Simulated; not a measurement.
# MgO (Fm-3m): Si_O, q = −1, part 2 of 2

Aim: the structure, spin and electronic states of Si_O in MgO (Fm-3m) with charge −1. The model is a cell of 54 host atoms with 1 O taken out and 1 Si put in.

Plane-wave PAW DFT, r2SCAN; relaxation and single points of a defect supercell at fixed charge in a uniform background.

So far: The starting structure; Relaxing the atoms, r2SCAN.

### 2. Relaxing the atoms, r2SCAN (continued)

Level of this step: plane-wave PAW DFT, r2SCAN; relaxation of all atoms of a defect supercell at fixed charge in a uniform background; PAW set soft_1.

The steps of the relaxation:

| step | energy less that of the first step (eV) | largest force component (eV/Å) |
| --- | --- | --- |
| 1 | 0.0000 | 5.2946 |
| 2 | -2.5848 | 1.2033 |
| 3 | -3.1733 | 0.5532 |
| 4 | -3.1969 | 0.5601 |
| 5 | -3.2872 | 0.1762 |
| 6 | -3.2959 | 0.0313 |
| 7 | -3.2967 | 0.0338 |
| 8 | -3.2988 | 0.0425 |
| 9 | -3.2997 | 0.0309 |
| 10 | -3.3006 | 0.0078 |
| 11 | -3.3006 | 0.0077 |
| 12 | -3.3007 | 0.0069 |

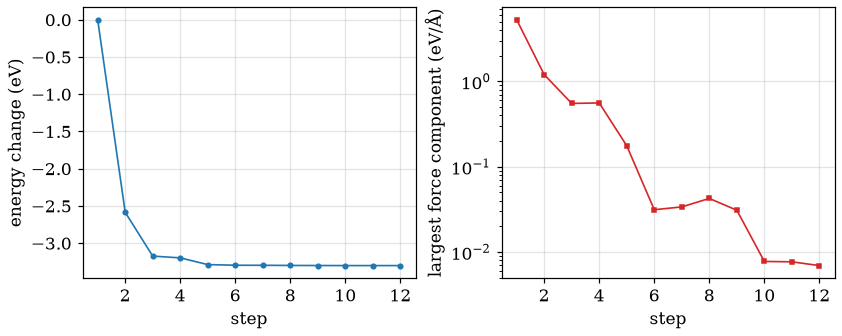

Energy and largest force along the relaxation.

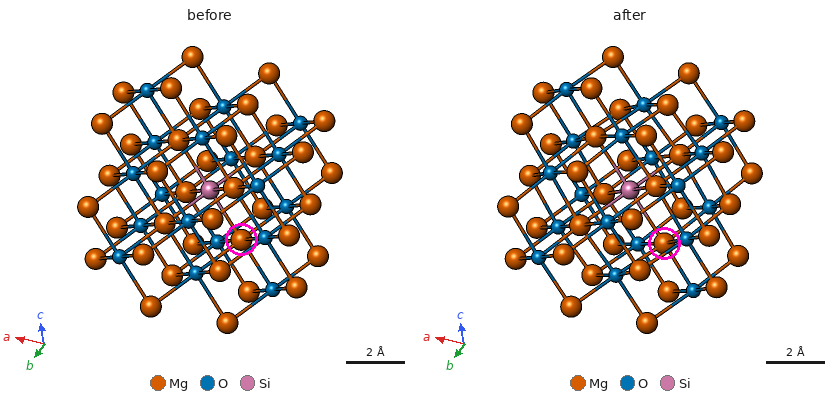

Before and after: the atoms that start within 5 Å of the centre. Mg33, which moves most, is ringed if it is among them.

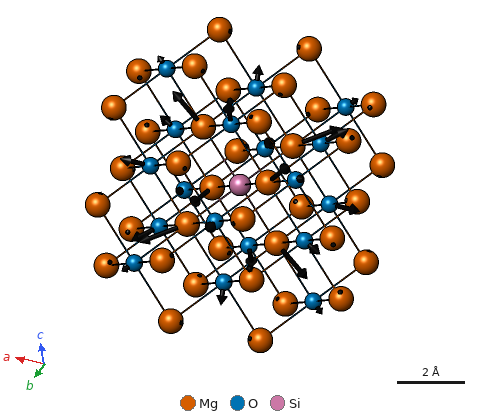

Displacements in the relaxation from the typed sites near the centre, exaggerated, the mean shift taken out; the longest in the cell stands for 0.18 Å.

The atoms that moved most (Å, from the sites as typed, ahead of the random displacement, the mean shift of all atoms taken out):

```csv
atom,dx,dy,dz,length
Mg33,-0.042,-0.175,-0.041,0.185
Mg47,0.042,0.175,0.041,0.185
Mg51,-0.032,0.041,0.173,0.181
Mg45,-0.173,-0.041,0.032,0.181
Mg29,0.031,-0.041,-0.173,0.180
Mg35,0.173,0.041,-0.032,0.180
O44,-0.083,0.000,0.083,0.118
O12,0.083,0.000,-0.083,0.118
```

The largest force component ends at 0.0069 eV/Å, within the tolerance of 0.02 eV/Å. The energy fell by 3.30 eV, counted from the randomly displaced start.

Neighbours of Si28 at the end:

```csv
atom,distance (Å)
Mg45,2.277
Mg35,2.277
Mg51,2.277
Mg29,2.277
Mg33,2.280
Mg47,2.280
O32,3.046
O24,3.046
O40,3.047
O16,3.047
O34,3.059
O22,3.059
O30,3.091
O26,3.091
O46,3.091
O10,3.091
```

### 3. Single point

Defect states can disperse in a cell of this size, so the energy is taken again at a 2×2×2 shifted mesh, on the relaxed structure. This run also reports how far each state near the gap is spread, and the spin density at the nuclei.

The sampling is now a 2×2×2 shifted mesh.

Contents of qm1_M1.point/input.yaml:

```yaml
crystal:
  checkpoint: "../qm1_M1.relax.run"
  host: checkpoint
total_charge: -1
basis:
  ecutwfc: 500
  xc_grid: 2
hamiltonian:
  xc: r2scan
  pseudopotentials: { kind: paw, paw: { folder: soft_1 } }
kpoints:
  mp_grid: { grid: [2, 2, 2], shift: [0.5, 0.5, 0.5] }
magnetization:
  spin_polarized: true
  initial_magnetization: 1
  spin_locking: { lock_magnetization: hard }
scf:
  occupations: { method: fermi_dirac, width: 0.01 }
  max_iter: 100
output:
  forces: true
  eigenvalues: true
  charged_corrections:
    epsilon: 3.24
    static_epsilon: 10.37
    defect_position: [0.5, 0.5, 0.5]
  eigenstates: { localisation: true }
  populations: true
  efg: {}
checkpoint:
  read: "../qm1_M1.relax.run"
  write: "../qm1_M1.point.run"
  compress: false
  write_wavefunctions: false
  write_every: 100000
```

Launch:

```console
$ dft run input.yaml --threads 4 --pin off --max-ram 15073MiB --backend cpu --events-out ev --progress --plain --runs-dir out
```

Numbers of over 12 decimals in the logs are rounded to 6 here.

The program printed:

```text
[...]
crystal.checkpoint: the structure is that of <dir>, a `relax` run, at its step 12: its result, under r2scan at a charge of -1 e; 54 atoms read, 0 with a starting moment; crystal.structure_sha256 for this input is
[...]
Crystal: 54 atoms, lattice volume = 502.776 Å³
Basis set: ecut = 500 eV, 12675 PW (Γ), exchange–correlation on 144×144×144 points (8 copies of the dense FFT grid, shifted against one another)
Bands: 270, of which v1, the nominal top of the filled ones, is band 216 counted from 1 (215 counted from 0)
Symmetry: 1 space group operations
[...]
k-points: 4 of 8 (time reversal used)
[...]
Stability of the state it starts from, as read at its close in the collinear treatment: not read, because the mixer in use, unlike msr1, does not test its closes by its own steps (another_mixer); its run was given moments
Starting moments: Σ|m| = 1 μB on 54 of 54 sites; this step starts from the density that it was given
[...]
SCF iter  12: F=-67501.376093 eV  HF=-67501.376093 eV  |F-HF|=1.28e-9  |Δ(HF+E_count)|=   1.65e-8  Δρ=5.43e-7 (↑5.43e-7 ↓5.40e-7)  dr2=3.27e-9  dr2_τ=5.45e-11  dr2_m=2.57e-10  M=1.000 μB ∫|m|=1.217 μB  ethr=7.77e-12  ⟨swp⟩=4.5  Hψ=6042  notcnv=0
SCF 1 converged in 12 iterations: F = -67501.376093 eV  dr2 = 3.27e-9
[...]
this state was not tested for a lower state beside it, because the mixer in use, unlike msr1, does not test its closes by its own steps (another_mixer; see scf.mixing.algorithm and scf.lower_state_search)
SCF converged after 12 iterations
Magnetization: 1.0000 μB (216.0000 up, 215.0000 down)
Absolute magnetization: 1.2133 μB (∫|ρ↑−ρ↓|, with the PAW one-centre terms)
[...]
Per-site moments (μB) at R_I (Å): [(-2.592087289217851e-6, 0.851516), (0.000464798, 0.863679), (0.000607805, 0.841733), [... 51 left out ...]
Free energy (F): -67501.376093 eV
[...]
Internal energy: -67501.376093 eV  (E = F + TS)
E sigma→0 (E₀):  -67501.376093 eV
Fermi energy:    11.968934 (↑ 12.833567, ↓ 11.968934) eV
[...]
--- Forces (eV/Å), atoms counted from 1 ---
  atom   1  Mg     0.00065323     0.00011775    -0.00055021
  atom   2  O      0.00827530    -0.00818636     0.00401562
  [... 21 atoms left out ...]
  atom  24  O      0.01060961    -0.03678948    -0.01179485
  [... 3 atoms left out ...]
  atom  28  Si     0.00013742     0.00036485    -0.00054950
  atom  29  Mg     0.03892567     0.01211841    -0.01348118
  [... 2 atoms left out ...]
  atom  32  O     -0.00998083     0.03694862     0.01167513
  atom  33  Mg     0.01784956     0.00748756     0.01481053
  [... 1 atom left out ...]
  atom  35  Mg     0.01363223    -0.00939810    -0.03682629
  [... 4 atoms left out ...]
  atom  40  O     -0.00715180    -0.03949043     0.01040569
  [... 4 atoms left out ...]
  atom  45  Mg    -0.01278822     0.00933265     0.03593947
  [... 1 atom left out ...]
  atom  47  Mg    -0.01634167    -0.00767978    -0.01625758
  [... 3 atoms left out ...]
  atom  51  Mg    -0.03734098    -0.01151174     0.01230447
  [... 3 atoms left out ...]
  max |Σ_I F_I| component: 3.18e-2 eV/Å
--- PAW observables at the nuclei: V_zz in 10²¹ V/m², potentials from the cell's mean, atoms counted from 1 ---
  [... 46 lines on atoms farther from the defect left out ...]
  atom  24  O  V_zz =    -1.812177   η = 0.6168   by run symmetry: allowed
            electrostatic potential = -624.666497 V   contact ρ = 2153.803150 e/Å³   contact ρ_s (e/Å³): all electrons +0.368752, valence +0.426915
  [... 6 lines on atoms farther from the defect left out ...]
  atom  28  Si V_zz =   +14.220277   η = 0.0041   by run symmetry: allowed
[...]
atom  29  Mg V_zz =    -3.288821   η = 0.0523   by run symmetry: allowed
[...]
atom  32  O  V_zz =    -1.812435   η = 0.6182   by run symmetry: allowed
[...]
atom  33  Mg V_zz =    -3.060886   η = 0.0553   by run symmetry: allowed
[...]
atom  35  Mg V_zz =    -3.300362   η = 0.0524   by run symmetry: allowed
[...]
atom  40  O  V_zz =    -1.827368   η = 0.6134   by run symmetry: allowed
[...]
atom  45  Mg V_zz =    -3.305016   η = 0.0525   by run symmetry: allowed
[...]
atom  47  Mg V_zz =    -3.059055   η = 0.0553   by run symmetry: allowed
[...]
atom  51  Mg V_zz =    -3.292708   η = 0.0526   by run symmetry: allowed
[...]
--- Charged-cell corrections in eV (Makov–Payne, q = -1.000 e, ε = 3.240 of the electrons, 10.370 with the ions) ---
[...]
E_corr1          = +0.807157  (monopole, q²α_M/2εL)
  F Makov-Payne    = n/a  (the rows are of the electrons' constant alone; dft place-levels tells what screens the charge)
[...]
--- Band table (eV; the first three rows and the last of 8) ---
[...]
[... further k-points left out ...]
--- Löwdin populations: 54 sites ---
  site symbol       q [e]    m [muB]
     0     Mg      8.4265    -0.0000
     1      O      7.4298     0.0006
  [... 21 atoms left out ...]
    23      O      7.4191     0.0333
  [... 3 atoms left out ...]
    27     Si      6.2329     0.7999
    28     Mg      8.4486     0.0012
  [... 2 atoms left out ...]
    31      O      7.4191     0.0334
    32     Mg      8.4462     0.0034
  [... 1 atom left out ...]
    34     Mg      8.4486     0.0011
  [... 4 atoms left out ...]
    39      O      7.4193     0.0331
  [... 4 atoms left out ...]
    44     Mg      8.4486     0.0011
  [... 1 atom left out ...]
    46     Mg      8.4462     0.0034
  [... 3 atoms left out ...]
    50     Mg      8.4486     0.0012
  [... 3 atoms left out ...]
  spilling = 0.008654 (of n_electrons = 431.000000)
```

The job ended after 3.1 min (4 threads of Arm Neoverse V1, shared host; peak memory 3.8 GiB).

Under r2SCAN at a 2×2×2 shifted mesh the largest force component on this structure is 0.07 eV/Å.

From eigenstates.tsv, first k-point; energies on the run's zero. The participation number counts the atoms that a state is spread over, of 54; bands count from 0.

```
spin  band  energy (eV)  occupation  participation  largest share on  share
down   209        7.549        1.00           19.9               O26   0.09
down   210        7.553        1.00           15.9               O44   0.11
down   211        7.679        1.00           26.0               O22   0.06
down   212        7.688        1.00           25.2                O8   0.06
down   213       11.464        1.00            4.8              Si28   0.43
down   214       11.680        1.00            4.7              Si28   0.43
down   215       12.609        0.00            4.7              Si28   0.43
down   216       14.180        0.00           52.2                O6   0.03
down   217       16.002        0.00           52.9                O2   0.03
down   218       16.410        0.00           47.8              Si28   0.04
down   219       16.553        0.00           48.8              Si28   0.04
  up   210        7.549        1.00           15.2               O12   0.12
  up   211        7.652        1.00           25.9               O22   0.06
  up   212        7.681        1.00           23.4                O8   0.07
  up   213       10.864        1.00            4.7              Si28   0.43
  up   214       11.292        1.00            4.7              Si28   0.43
  up   215       11.499        1.00            4.7              Si28   0.43
  up   216       14.168        0.00           52.2                O6   0.03
  up   217       15.988        0.00           52.9                O2   0.03
  up   218       16.369        0.00           45.7              Si28   0.05
  up   219       16.475        0.00           38.7              Si28   0.07
  up   220       16.500        0.00           44.2              Si28   0.05
```

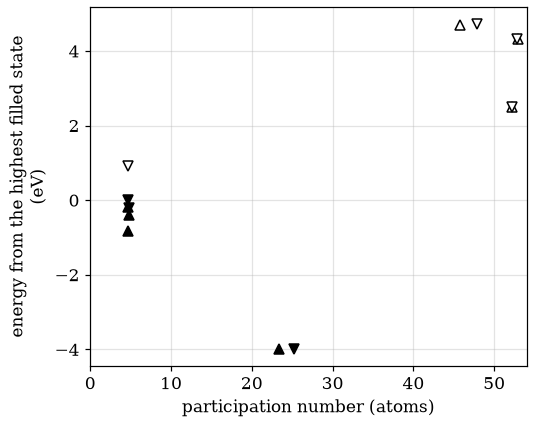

States next to the filling edge at the first k-point: energy against spread. Filled marks are occupied, open marks empty; triangles up and down are the spins.

Under r2SCAN at the first k-point of a 2×2×2 shifted mesh, the highest filled state is spin down, spread over 5 of 54 atoms, and the lowest empty one, 0.93 eV above it, is spin down, spread over 5 of 54 atoms.

Valence electrons by atom (Löwdin), nearest atoms first, with the excess over far atoms of the same element, which can also hold differences between inequivalent host sites (the log counts sites from 0):

```
atom  distance from the centre (Å)  electrons  excess
Si28                          0.01      6.233       -
Mg45                          2.27      8.449   0.013
Mg51                          2.27      8.449   0.013
Mg33                          2.28      8.446   0.010
Mg47                          2.28      8.446   0.010
Mg29                          2.28      8.449   0.013
Mg35                          2.29      8.449   0.013
 O32                          3.04      7.419  -0.012
```

The largest moments in the atoms' spheres: Si28 0.25, O32 0.04, O24 0.04, O40 0.04, O16 0.04, O22 0.03 μB.

Isotropic hyperfine couplings from the contact spin densities (Fermi contact term with core polarisation, no dipolar part), the largest:

| atom | isotope | distance from the centre (Å) | contact spin density (e/Å³) | A (MHz) |
| --- | --- | --- | --- | --- |
| O32 | 17O | 3.04 | 0.369 | -33.2 |
| O24 | 17O | 3.05 | 0.369 | -33.1 |
| O40 | 17O | 3.04 | 0.365 | -32.8 |
| O16 | 17O | 3.05 | 0.365 | -32.7 |
| O22 | 17O | 3.06 | 0.305 | -27.4 |
| O34 | 17O | 3.06 | 0.305 | -27.4 |
| Mg33 | 25Mg | 2.28 | 0.426 | -17.3 |
| Mg47 | 25Mg | 2.28 | 0.426 | -17.3 |
| Si28 | 29Si | 0.01 | 0.0957 | -12.6 |
| Mg51 | 25Mg | 2.27 | 0.283 | -11.5 |

From the caveats of place-levels on the r2SCAN run of this state at a 2×2×2 shifted mesh, each cut to its opening words:

- charge −1 (1 μB): its alignment with the host at atomic sites is doubtful: the cell is too small to show whether the defect's potential has decayed: take a larger one
- charge −1 (1 μB): flagged: stability check not made

### 4. Outcome

| Property | Result |
| --- | --- |
| charge | −1 |
| total moment | 1.00 μB, locked in the input |
| energy gained in the first finished relaxation of this state as set up | 3.30 eV, from the randomly displaced start |
| largest displacement from the ideal sites | 0.18 Å |
| neighbours of Si28 | Mg 2.28, Mg 2.28, Mg 2.28, Mg 2.28, Mg 2.28, Mg 2.28 Å |
| correction by place-levels, image charge and alignment (r2SCAN) | 0.05 eV |
| move of Si28 off its site | 0.00 Å |
| highest filled state at the first k-point | spin down, spread over 5 of 54 atoms |
| lowest empty state at the first k-point | 0.93 eV above it, spin down, spread over 5 of 54 atoms |
| largest contact hyperfine coupling | -33 MHz (17O, O32) |

What this shows: At charge −1 the cell relaxes by 3.30 eV from its start (a figure that depends in part on that start) in its first finished relaxation; after the last one (r2SCAN) atoms stand up to 0.18 Å from the ideal sites; at the first k-point the highest filled state is spread over 5 of 54 atoms and the lowest empty one lies 0.93 eV above it. place-levels (r2SCAN) holds charge −1 at 1 μB, and puts (0/−1) at 4.02 eV and (−1/−2) at 5.01 eV above the valence top, with a gap of 5.68 eV. The energy fell by 3.301 eV from the randomly displaced start; against the sites as typed, Mg33 ends farthest off, by 0.18 Å, once the mean shift is taken out. Against a neutral run at the same places, place-levels reads the difference in charge as narrow (1.05 Å where it is widest against the cell, wide from 1.26 Å); the carrier so read can be that of either run. Keep in mind: the images are only 8.9 Å apart; r2SCAN makes the gap too small and tends to spread out bound carriers.

[Logs are printed without paths, hosts, clocks, repeated set-up lines and the standing remarks that a program may print on its own settings, such as how far it seeks lower states.]

[Hosts, paths, dates, database ids (printed as entryN), source tags and the programs' standing remarks are cut or masked in the printed files.]

[A defect's name tells the site on which it was built; relaxed atoms can leave that site.]

[For some hosts the program warned that the k-mesh of the response run may be too coarse for force constants and the static dielectric constant; such warnings are not shown here.]
